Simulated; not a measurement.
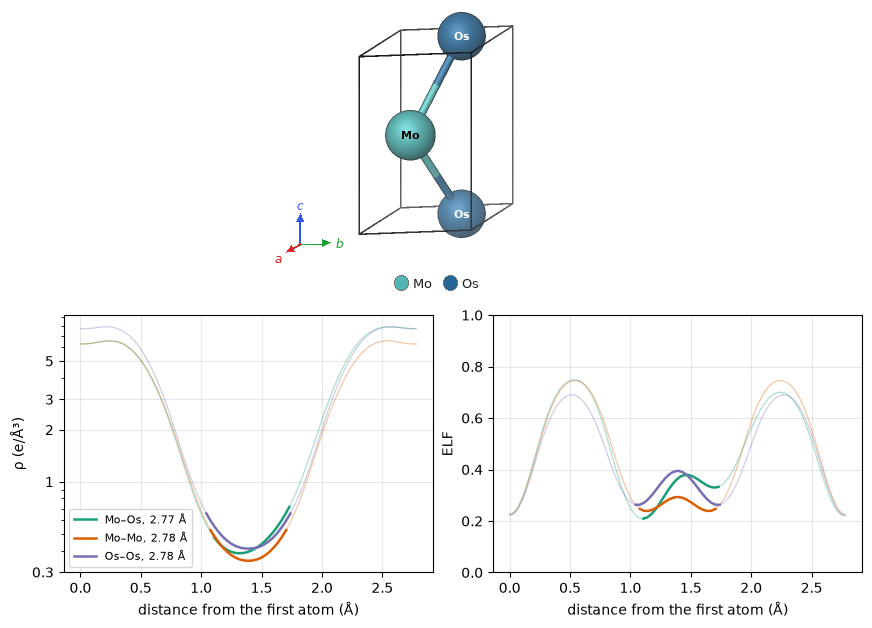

Figure. MoOs. Valence pseudo-density and electron localisation function along straight lines between neighbouring atoms. Thin, pale parts lie inside the atomic spheres. The structure is drawn too.

Space group P-6m2; a structure from a database of computed crystals, not necessarily the ambient phase; started from the MoOs prototype, which need not be the ambient phase; computed pressure about −7 GPa in this cell.

Theory: DFT r2SCAN, spin-orbit coupling, plane waves, PAW.

The density is the valence pseudo-density of a PAW calculation; it isn't the true density close to the nuclei.

```
Mo Os
1.0
     2.78176    0.00000    0.00000
    -1.39088    2.40907    0.00000
     0.00000    0.00000    4.50706
Mo Os
1 1
Direct
  0.66667 0.33333 0.50000
  0.33333 0.66667 0.00000
```

**Compare the contacts.**

Mo–Os (2.77 Å): ρ is about 0.39 e/Å³ halfway; the ELF is about 0.35 at the midpoint.
Mo–Mo (2.78 Å): ρ is about 0.35 e/Å³ halfway; the ELF is about 0.30 at the midpoint; no shared electron pair shows on this line.
Os–Os (2.78 Å): ρ is about 0.41 e/Å³ halfway; the ELF is about 0.40 at the midpoint.

Run time: the r2SCAN single point with spin-orbit coupling behind this (2 atoms in its input) took 50 s of wall time on 4 threads of Arm Neoverse V2, with a peak memory of 0.88 GiB. Command: `dft run input.yaml --threads 4 --pin off --max-ram 9216MiB --backend cpu --events-out ev --progress --plain --runs-dir out`. The host was shared, so the time is rough. The program was a development build.
